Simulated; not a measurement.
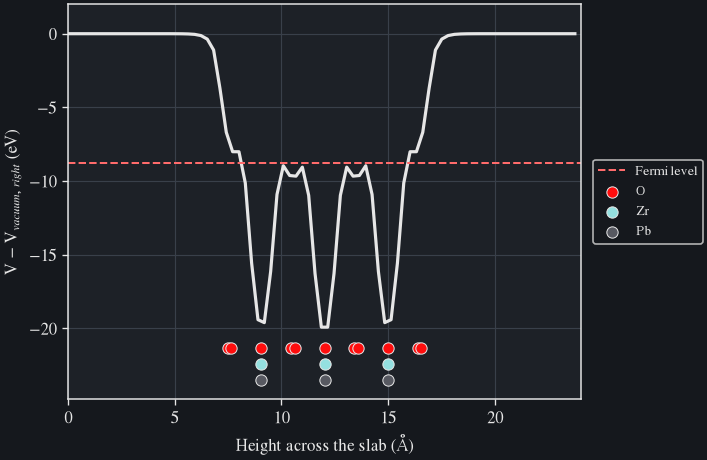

Plane-averaged electrostatic potential energy of an electron across the slab; circles at the bottom mark the heights of the atoms.

System: a (010) slab cut from ZrPbO₃ (Amm2), unrelaxed, of composition Zr₃Pb₃O₁₁ (not the bulk's), ended by O planes, 17 atoms in the cell.

```yaml
crystal:
  lattice:
    - [4.16410, 0.00000, 0.00000]
    - [0.00000, 6.08095, 0.00000]
    - [0.00000, 0.00000, 24.05493]
  atoms:
    - { symbol: O, position: [0.50000, 0.20334, 0.31179] }
    - { symbol: O, position: [0.50000, 0.70334, 0.31875] }
    - { symbol: Zr, position: [0.50000, 0.99209, 0.37685] }
    - { symbol: Pb, position: [0.00000, 0.55167, 0.37685] }
    - { symbol: O, position: [0.00000, 0.94254, 0.37685] }
    - { symbol: O, position: [0.50000, 0.70334, 0.43494] }
    - { symbol: O, position: [0.50000, 0.20334, 0.44191] }
    - { symbol: Zr, position: [0.50000, 0.49209, 0.50000] }
    - { symbol: Pb, position: [0.00000, 0.05167, 0.50000] }
    - { symbol: O, position: [0.00000, 0.44254, 0.50000] }
    - { symbol: O, position: [0.50000, 0.20334, 0.55809] }
    - { symbol: O, position: [0.50000, 0.70334, 0.56506] }
    - { symbol: Zr, position: [0.50000, 0.99209, 0.62315] }
    - { symbol: Pb, position: [0.00000, 0.55167, 0.62315] }
    - { symbol: O, position: [0.00000, 0.94254, 0.62315] }
    - { symbol: O, position: [0.50000, 0.70334, 0.68125] }
    - { symbol: O, position: [0.50000, 0.20334, 0.68821] }
```

Computed with an electronic-structure code: DFT PBE, scalar-relativistic, plane waves, PAW, no spin polarisation, 7×5×1 k mesh, 420 eV cutoff.

Question: Read off the work function of each face.

Answer: The work function is 8.77 eV, the same on both faces. The two vacuum levels agree, so the slab has no net dipole along its normal.

Question: How thick are slab and vacuum?

Answer: The outermost atoms are 9.1 Å apart, which leaves 15.0 Å of vacuum in a cell 24.1 Å high.

The atoms aren't at rest in this cell (largest force 2.0 eV/Å), so the relaxed material can differ. Spin-orbit coupling is left out, which matters for Pb.

The PBE single point behind this (17 atoms in its input) took 25 s on 4 threads of Arm Neoverse V1, with a peak memory of 1.6 GiB. Command: `dft run input.yaml --threads 4 --pin off --max-ram 9216MiB --backend cpu --events-out ev --progress --plain --runs-dir out`. The host was shared, so the time is rough. The program was a development build.
